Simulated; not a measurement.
# ScAl₃: density of states, PBE, r²SCAN and PBEsol

ScAl₃ in the cubic space group Pm3̄m, with a = 4.088 Å. The same cell was run with PBE, r²SCAN and PBEsol. Each set counts from its own Fermi level. Curves are smoothed (Gaussian, σ = 0.1 eV).

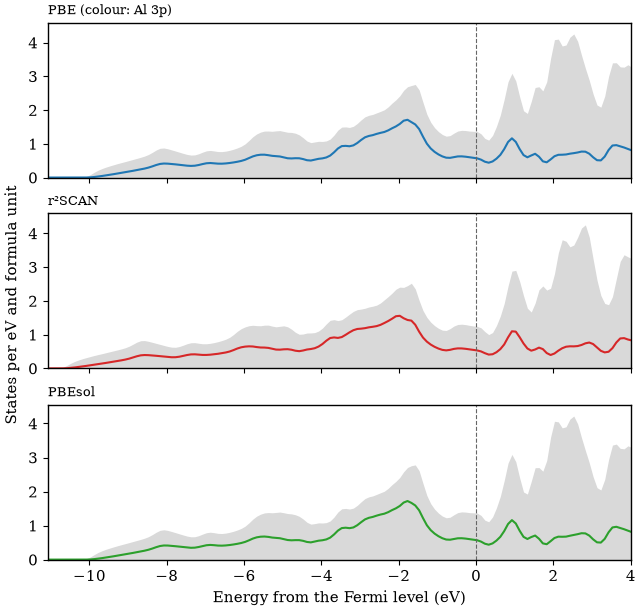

Means are taken over the group of filled bands that holds most of a shell.

```
 level  states at the Fermi level (per eV and formula unit)  mean energy of filled Al 3p (eV)
   PBE                                                  1.4                             −3.63
r²SCAN                                                  1.2                             −3.90
PBEsol                                                  1.4                             −3.62
```

Counted from the Fermi level, the filled Al 3p states lie at −3.62 eV on average with PBEsol and at −3.90 eV with r²SCAN.

Values given without a source come from calculations.

What the underlying runs cost (SCF, bands and DOS, ScAl3, 4 atoms, k-mesh 10×10×10, dense mesh 14×14×14), all on 2 threads of Arm Neoverse V2, shared host:

| level | cutoff | wall time |
| --- | --- | --- |
| PBE | 420 eV | 6.3 s |
| r2SCAN | 500 eV | 12 s |
| PBEsol | 420 eV | 5.9 s |
